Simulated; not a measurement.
## Single-point calculation of C

System: C (slab, 32 atoms in the cell).
Method: DFT PBE+D3(BJ), scalar-relativistic, plane waves, PAW, no spin polarisation.

The structure derives from a Materials Project entry. It belongs to a series of runs on one base structure; here: the slab alone at its places under the adsorbate. Figures and captions count atoms from 1; the log counts them from 0 in places.

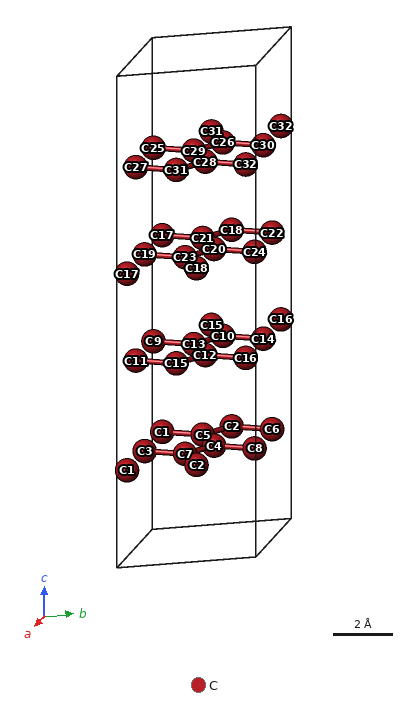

**Figure 1.** The input geometry (ball-and-stick view of the cell of the calculation, with the vacuum cut short, seen slightly off an axis; atoms are numbered from 1 in the order of the input). An atom can appear more than once, as a periodic image.

### Input
```yaml
crystal:
  lattice:
    - [4.91219188, 0.0, 0.0]
    - [-2.45609594, 4.25412364, 0.0]
    - [0.0, 0.0, 32.554888077]
  atoms:
    - { symbol: C, position: [0.04168973, 0.08337946, 0.3071735334] }
    - { symbol: C, position: [0.04168973, 0.58337946, 0.3071735334] }
    - { symbol: C, position: [0.54168973, 0.08337946, 0.3071735334] }
    - { symbol: C, position: [0.54168973, 0.58337946, 0.3071735334] }
    - { symbol: C, position: [0.20831027, 0.41662054, 0.3071735334] }
    - { symbol: C, position: [0.20831027, 0.91662054, 0.3071735334] }
    - { symbol: C, position: [0.70831027, 0.41662054, 0.3071735334] }
    - { symbol: C, position: [0.70831027, 0.91662054, 0.3071735334] }
    - { symbol: C, position: [0.29168973, 0.08337946, 0.4159627323] }
    - { symbol: C, position: [0.29168973, 0.58337946, 0.4159627323] }
    - { symbol: C, position: [0.79168973, 0.08337946, 0.4159627323] }
    - { symbol: C, position: [0.79168973, 0.58337946, 0.4159627323] }
    - { symbol: C, position: [0.45831027, 0.41662054, 0.4159627323] }
    - { symbol: C, position: [0.45831027, 0.91662054, 0.4159627323] }
    - { symbol: C, position: [0.95831027, 0.41662054, 0.4159627323] }
    - { symbol: C, position: [0.95831027, 0.91662054, 0.4159627323] }
    - { symbol: C, position: [0.041617253, 0.0832383368, 0.5207863525] }
    - { symbol: C, position: [0.0416165771, 0.5832331542, 0.5207885989] }
    - { symbol: C, position: [0.5416210838, 0.0832383368, 0.5207863525] }
    - { symbol: C, position: [0.5416178172, 0.5832356344, 0.520786622] }
    - { symbol: C, position: [0.2083789162, 0.4167616632, 0.5207863525] }
    - { symbol: C, position: [0.2083821828, 0.9167643656, 0.520786622] }
    - { symbol: C, position: [0.708382747, 0.4167616632, 0.5207863525] }
    - { symbol: C, position: [0.7083834229, 0.9167668458, 0.5207885989] }
    - { symbol: C, position: [0.2916673948, 0.0833347897, 0.626219976] }
    - { symbol: C, position: [0.291649272, 0.5833390998, 0.6261082325] }
    - { symbol: C, position: [0.7916354875, 0.083270975, 0.6260589928] }
    - { symbol: C, position: [0.7916898278, 0.5833390998, 0.6261082325] }
    - { symbol: C, position: [0.4583326052, 0.4166652103, 0.626219976] }
    - { symbol: C, position: [0.458350728, 0.9166609002, 0.6261082325] }
    - { symbol: C, position: [0.9583645125, 0.416729025, 0.6260589928] }
    - { symbol: C, position: [0.9583101722, 0.9166609002, 0.6261082325] }
basis:
  ecutwfc: 600.0
  fft_grid_basis: typed
kpoints:
  mp_grid: { grid: [6, 6, 1] }
hamiltonian:
  xc: pbe
  dispersion: d3bj
  pseudopotentials: { kind: paw }
scf:
  occupations: { method: gaussian, width: 0.1 }
output:
  forces: true
  eigenvalues: true
  write_density: true
  volumetric_format: npy
efield:
  axis: 3
  dipole_correction: true
  ramp_width: 0.04
```

Run on 4 threads of Intel Xeon (Sapphire Rapids), 32 GiB of memory available, shared host.

Launched with:
```bash
dft run input.yaml --threads 4 --pin off --max-ram 8847MiB --backend cpu --events-out ev --progress --plain --runs-dir out
```

### Output
```
Engine: dft, x86_64-unknown-linux-gnu
Pseudopotentials: kind: paw
Pseudopotential: C, paw, valence charge 4, recommended cutoff 420 eV (normal), C.paw
Functional definition: PBE
  parameter kappa = 0.804
  parameter beta = 0.06672455060314922
  exchange = pbe_x(kappa = kappa, mu = beta*pi^2/3)
  correlation = pbe_c(beta = beta)
Crystal: 32 atoms, lattice volume = 680.302 Å³
Basis set: ecut = 600 eV, 22595 PW (Γ), exchange–correlation on 80×80×540 points (8 copies of the dense FFT grid, shifted against one another)
Bands: 96, of which v1, the nominal top of the filled ones, is band 64 counted from 1 (63 counted from 0)
Symmetry: 4 space group operations
Space group: Cmm2 (ITA 35), of the structure as read, at distance tolerance 8.8e-5 Å
k-points: 13 of 36
Non-local potential: C, projectors of the file, l = 0: 2, l = 1: 2, l = 2: 1
PAW form: soft (Blöchl's): semilocal exchange-correlation on the pseudo side does not see the compensation charge
PAW one-centre angular grid: C, 110 points (default); XC on 64 Gauss nodes
Initial density: superposition of atomic densities (neutral atoms: chi_scale 0, normalization atom), corrected by the library's trained network
Initial wavefunctions: pseudopotential atomic-orbital guess
Functional: x = pbe(κ = 0.804, μ = 0.2195149727645171), c = pbe(β = 0.06672455060314922)
SCF iter   1: F=—  HF=-8034.226496 eV  |F-HF|=—  |Δ(HF+E_count)|=         —  Δρ=2.18e-3  dr2=4.72e-2  ethr=1.77e-3  p=0.002 e·Å  D=6.47e-4 V/Å  ΔV_dip=-0.02 eV  dr2_dipole=6.99e-3  V_vac-E_F(+/−)=4.39/4.41 eV  ⟨swp⟩=15.2  Hψ=9669  notcnv=0  defer=146
efield: sawtooth ramp at fractional position 0.9467 (placed from the atoms, in the widest stretch of the axis that holds none; the zero of the levels goes with the place), width 0.0400; the density the first Hamiltonian is built on has a dipole p = 0.002 e·Å; the dipole correction subtracts the counter field D = 6.47e-4 V/Å, which shifts the + side's vacuum level by -0.02 eV against the − side's; the planar-averaged density in the ramp window peaks in size at 2.7e-6 e/Å³
preconditioner: auto → LDOS  [insulator: Δε(μ)=0.106 eV  Ē_g=14.966 eV  σ=0.100 eV  W_gap=0.54  n_scr=110 (ndim 8)  ℏωp=16.1 eV  f_vac=0.570  D(μ)=1.20/eV (n_scr^D=4)  ε∞_Penn≈2.2  β→1.0]
SCF iter   2: F=—  HF=-8034.226606 eV  |F-HF|=—  |Δ(HF+E_count)|=   1.10e-4  Δρ=8.85e-4  dr2=1.31e-2  ethr=3.69e-5  p=-0.003 e·Å  D=-8.99e-4 V/Å  ΔV_dip=0.03 eV  dr2_dipole=1.59e-3  V_vac-E_F(+/−)=4.17/4.14 eV  ⟨swp⟩=2.0  Hψ=2266  notcnv=0  defer=236
SCF iter   3: F=—  HF=-8034.223257 eV  |F-HF|=—  |Δ(HF+E_count)|=   3.35e-3  Δρ=2.48e-4  dr2=1.66e-3  ethr=1.02e-5  p=-0.001 e·Å  D=-1.94e-4 V/Å  ΔV_dip=0.01 eV  dr2_dipole=3.14e-5  V_vac-E_F(+/−)=4.26/4.25 eV  ⟨swp⟩=2.3  Hψ=1655  notcnv=0  defer=236
SCF iter   4: F=—  HF=-8034.222873 eV  |F-HF|=—  |Δ(HF+E_count)|=   3.84e-4  Δρ=6.87e-5  dr2=2.70e-5  ethr=1.29e-6  p=-0.001 e·Å  D=-1.67e-4 V/Å  ΔV_dip=0.01 eV  dr2_dipole=1.74e-6  V_vac-E_F(+/−)=4.24/4.23 eV  ⟨swp⟩=2.0  Hψ=1474  notcnv=0  defer=236
SCF iter   5: F=—  HF=-8034.223195 eV  |F-HF|=—  |Δ(HF+E_count)|=   3.22e-4  Δρ=1.58e-5  dr2=5.26e-6  ethr=2.11e-8  p=-0.001 e·Å  D=-2.01e-4 V/Å  ΔV_dip=0.01 eV  dr2_dipole=6.37e-7  V_vac-E_F(+/−)=4.24/4.23 eV  ⟨swp⟩=2.8  Hψ=1980  notcnv=0  defer=236
SCF iter   6: F=—  HF=-8034.223200 eV  |F-HF|=—  |Δ(HF+E_count)|=   5.07e-6  Δρ=3.99e-6  dr2=1.73e-7  ethr=4.11e-9  p=-0.001 e·Å  D=-1.78e-4 V/Å  ΔV_dip=0.01 eV  dr2_dipole=4.41e-8  V_vac-E_F(+/−)=4.24/4.23 eV  ⟨swp⟩=2.0  Hψ=1370  notcnv=0  defer=236
SCF iter   7: F=-8034.223200 eV  HF=-8034.223200 eV  |F-HF|=2.01e-8  |Δ(HF+E_count)|=   3.01e-7  Δρ=9.58e-7  dr2=1.42e-8  ethr=7.81e-11  p=-0.001 e·Å  D=-1.71e-4 V/Å  ΔV_dip=0.01 eV  dr2_dipole=1.27e-9  V_vac-E_F(+/−)=4.24/4.23 eV  ⟨swp⟩=23.3  Hψ=9400  notcnv=0
SCF 1 converged in 7 iterations: F = -8034.223200 eV  dr2 = 1.42e-8
  greatest PAW one-centre occupation: 0.675 electrons in one spin orbital (limit 2), on the C atom at site 22 (counted from 0), in its partial waves of l = 0
SCF converged after 7 iterations
Free energy (F): -8034.223200 eV
Harris-Foulkes:  -8034.223200 eV  (|F-HF|=2.01e-8)
Internal energy: -8034.217145 eV  (E = F + TS)
E sigma→0 (E₀):  -8034.220173 eV
Entropy (-TS):   -0.006055 eV (-0.189 meV/atom)
Fermi energy:    0.428453 eV
Dipole field:    D = -0.000197 V/Å  (p = -0.000742 e·Å, saw-weighted, corrected)
Work function:   Φ+ = 4.2396 eV   Φ− = 4.2331 eV
Levels:          The Fermi level and band energies are counted from a zero that moves with the ramp; work functions are not
--- Per-component energies (eV) ---
  E_band       = -1120.031233
  E_kinetic    = 2918.548707
  E_local      = -137641.428547  (includes V_loc(G=0)·N_el)
  E_nonlocal   = 877.477993
  E_hartree    = 67424.822559
  E_xc         = -1538.483937
  E_vxc        = -1904.929313  (∫ρ·V_xc dr)
  E_paw        = -3180.395618  (= ΣΔE_a)
  E_vpaw       = -219.372959  (= ΣTr[D̂ρ^β])
  E_aug_tail   = 0.000044  (compensation charges beyond the density's cutoff)
  E_efield     = 0.000000  (sawtooth field / dipole correction)
  E_vefield    = 0.000671  (∫n·V_field dr)
  E_ewald      = 63109.521292
  E_disp       = -4.279638  (pairwise vdW)
  E_smearing   = -0.006055  (= −TS)
  E_closure    = 0.000000  (closes the sum)
  Σ components = -8034.223200   (vs F -8034.223200, Δ=0.00e0)
--- Forces (eV/Å), atoms counted from 1 ---
  atom   1  C     -0.00000075    -0.02341323     0.01837091
  atom   2  C     -0.00000000    -0.02341413     0.01837006
  atom   3  C      0.00000075    -0.02341323     0.01837091
  atom   4  C     -0.00000000    -0.02341329     0.01837214
  atom   5  C     -0.00000075     0.02341323     0.01837091
  atom   6  C      0.00000000     0.02341329     0.01837214
  atom   7  C      0.00000075     0.02341323     0.01837091
  atom   8  C      0.00000000     0.02341413     0.01837006
  atom   9  C     -0.00000000    -0.02450431    -0.01586093
  atom  10  C     -0.00000502    -0.02450349    -0.01586002
  atom  11  C     -0.00000000    -0.02450188    -0.01586697
  atom  12  C      0.00000502    -0.02450349    -0.01586002
  atom  13  C      0.00000000     0.02450431    -0.01586093
  atom  14  C      0.00000502     0.02450349    -0.01586002
  atom  15  C      0.00000000     0.02450188    -0.01586697
  atom  16  C     -0.00000502     0.02450349    -0.01586002
  atom  17  C      0.00084702     0.04118607     0.00386045
  atom  18  C     -0.00000000     0.04312203     0.00238077
  atom  19  C     -0.00084702     0.04118607     0.00386045
  atom  20  C     -0.00000000     0.04220434     0.00368309
  atom  21  C      0.00084702    -0.04118607     0.00386045
  atom  22  C      0.00000000    -0.04220434     0.00368309
  atom  23  C     -0.00084702    -0.04118607     0.00386045
  atom  24  C      0.00000000    -0.04312203     0.00238077
  atom  25  C     -0.00000000    -0.00201265    -0.03980851
  atom  26  C      0.00876354    -0.00261947     0.00279824
  atom  27  C     -0.00000000     0.02247668     0.01052168
  atom  28  C     -0.00876354    -0.00261947     0.00279824
  atom  29  C      0.00000000     0.00201265    -0.03980851
  atom  30  C     -0.00876354     0.00261947     0.00279824
  atom  31  C      0.00000000    -0.02247668     0.01052168
  atom  32  C      0.00876354     0.00261947     0.00279824
  max |Σ_I F_I| component: 2.61e-4 eV/Å
--- Band table (eV; the first three rows and the last of 13) ---
  k-point 0: bands = ["-19.2711", "-19.2075", "-19.1453", "-19.0747", "-13.9497", "-13.9021", "-13.8843", "-13.8837", "-13.8837", "-13.8821", "-13.8786", "-13.8783", "-13.8770", "-13.8768", "-13.8569", "-13.8043", "-12.9313", "-12.8986", "-12.8804", "-12.8792", "-12.8792", "-12.8790", "-12.8747", "-12.8746", "-12.8677", "-12.8676", "-12.8630", "-12.8181", "-7.9154", "-7.5007", "-7.0374", "-6.5457", "-6.0364", "-6.0256", "-6.0256", "-6.0250", "-6.0237", "-6.0219", "-6.0152", "-6.0150", "-6.0150", "-6.0133", "-6.0131", "-5.9994", "-2.6108", "-2.6070", "-2.5984", "-2.5975", "-2.5959", "-2.5947", "-2.5789", "-2.5788", "-2.4304", "-2.1162", "-2.0038", "-2.0036", "-2.0024", "-2.0020", "-1.9597", "-1.9588", "-1.9587", "-1.9587", "-1.7869", "-1.4421", "1.5877", "1.9213", "2.1134", "2.1144", "2.1165", "2.1166", "2.2046", "2.2048", "2.2143", "2.2150", "2.2982", "2.6847", "3.8948", "3.9916", "4.7721", "5.2050", "5.2589", "6.1340", "6.3909", "7.4305", "7.8024", "7.8460", "7.8897", "7.9276", "7.9290", "7.9290", "7.9307", "7.9312", "7.9316", "7.9337", "7.9338", "7.9740"]
  k-point 1: bands = ["-19.1050", "-19.0421", "-18.9805", "-18.9106", "-15.2391", "-15.1907", "-15.1431", "-15.0877", "-14.3483", "-14.3479", "-14.3095", "-14.3091", "-14.2709", "-14.2705", "-14.2256", "-14.2253", "-12.2478", "-12.2477", "-12.2148", "-12.2147", "-12.1823", "-12.1821", "-12.1430", "-12.1429", "-11.3961", "-11.3654", "-11.3325", "-11.2914", "-7.7138", "-7.3014", "-6.8410", "-6.5200", "-6.5196", "-6.5142", "-6.5136", "-6.5024", "-6.5020", "-6.4864", "-6.4862", "-6.3527", "-5.8718", "-5.8604", "-5.8508", "-5.8351", "-3.3324", "-3.2614", "-3.2542", "-3.2493", "-3.2320", "-2.9901", "-2.9540", "-2.9408", "-2.9373", "-2.9216", "-2.6229", "-2.3700", "-2.3695", "-2.2384", "-2.1627", "-2.1622", "-1.9681", "-1.9678", "-1.8040", "-1.8038", "2.2139", "2.2142", "2.3121", "2.3125", "2.4801", "2.4807", "2.7084", "2.7089", "2.7689", "3.0597", "3.3830", "3.7139", "4.1163", "4.2151", "4.9996", "5.4176", "5.4851", "6.3573", "6.6034", "7.6406", "7.8917", "7.9730", "8.0490", "8.0597", "8.1314", "8.6349", "8.6356", "8.6546", "8.6556", "8.6793", "8.6804", "8.7067"]
  k-point 2: bands = ["-18.6085", "-18.5476", "-18.4880", "-18.4201", "-16.6541", "-16.6009", "-16.5485", "-16.4881", "-14.7789", "-14.7787", "-14.7350", "-14.7347", "-14.6916", "-14.6913", "-14.6407", "-14.6406", "-11.0634", "-11.0634", "-11.0304", "-11.0303", "-10.9984", "-10.9984", "-10.9600", "-10.9600", "-9.2683", "-9.2451", "-9.2186", "-9.1841", "-7.6852", "-7.6848", "-7.6708", "-7.6704", "-7.6521", "-7.6517", "-7.6269", "-7.6267", "-7.1139", "-6.7086", "-6.2575", "-5.7797", "-5.3924", "-5.3809", "-5.3719", "-5.3564", "-4.9140", "-4.9065", "-4.8941", "-4.8730", "-4.8202", "-4.4476", "-4.0396", "-3.7573", "-3.7449", "-3.7391", "-3.7238", "-3.6103", "-2.6879", "-2.6874", "-2.4030", "-2.4024", "-2.1039", "-2.1036", "-1.8062", "-1.8062", "2.6242", "2.6242", "2.8467", "2.8470", "3.0962", "3.0969", "3.3721", "3.3727", "4.7800", "4.8848", "5.0496", "5.2650", "5.4997", "5.6806", "5.7411", "6.0542", "6.1653", "7.0266", "7.2356", "7.4014", "7.5451", "8.1434", "8.1775", "8.2581", "8.2610", "8.2886", "8.4845", "8.6403", "8.7370", "8.8150", "8.9088", "8.9091"]
  k-point 12: bands = ["-18.1147", "-18.0559", "-17.9984", "-17.9327", "-17.1372", "-17.0824", "-17.0286", "-16.9668", "-16.1769", "-16.1259", "-16.0757", "-16.0177", "-13.4876", "-13.4461", "-13.4056", "-13.3578", "-11.5922", "-11.5722", "-11.5489", "-11.5187", "-9.3201", "-9.3026", "-9.2855", "-9.2628", "-9.1130", "-9.0963", "-9.0775", "-9.0537", "-8.1297", "-8.1093", "-8.0879", "-8.0609", "-7.0955", "-7.0870", "-7.0744", "-7.0575", "-6.5175", "-6.1225", "-6.0373", "-6.0178", "-6.0015", "-5.9792", "-5.6839", "-5.5422", "-5.5385", "-5.5285", "-5.5154", "-5.3596", "-5.2206", "-4.9838", "-4.6462", "-4.6413", "-4.6331", "-4.6179", "-4.5702", "-4.2409", "-4.1358", "-3.8861", "-3.4997", "-3.0966", "-1.3962", "-1.0948", "-0.7793", "-0.4535", "1.6216", "1.7015", "1.7736", "1.8298", "4.7701", "4.8574", "4.9466", "5.0317", "5.4430", "5.5526", "6.2024", "6.3332", "6.3587", "6.4827", "6.6379", "6.6896", "6.7633", "6.8454", "6.9073", "7.6927", "7.7025", "7.8563", "7.9860", "8.0640", "8.2009", "8.2031", "8.3777", "8.5359", "8.6626", "8.8371", "8.9190", "8.9793"]
```

### Results in brief

- outcome: converged
- electrons treated: 128
- free energy: −8034.2232 eV
- work function, top face: 4.24 eV
- work function, bottom face: 4.23 eV
- Fermi energy: 0.428 eV
- gap on the k-point mesh: 0.10 eV by band count, under the smearing
- work function (upper face): 4.24 eV
- largest force (length of the vector): 0.043 eV/Å
- wall time: 22 s (CPU time 84 s)
- peak memory: 2.7 GiB
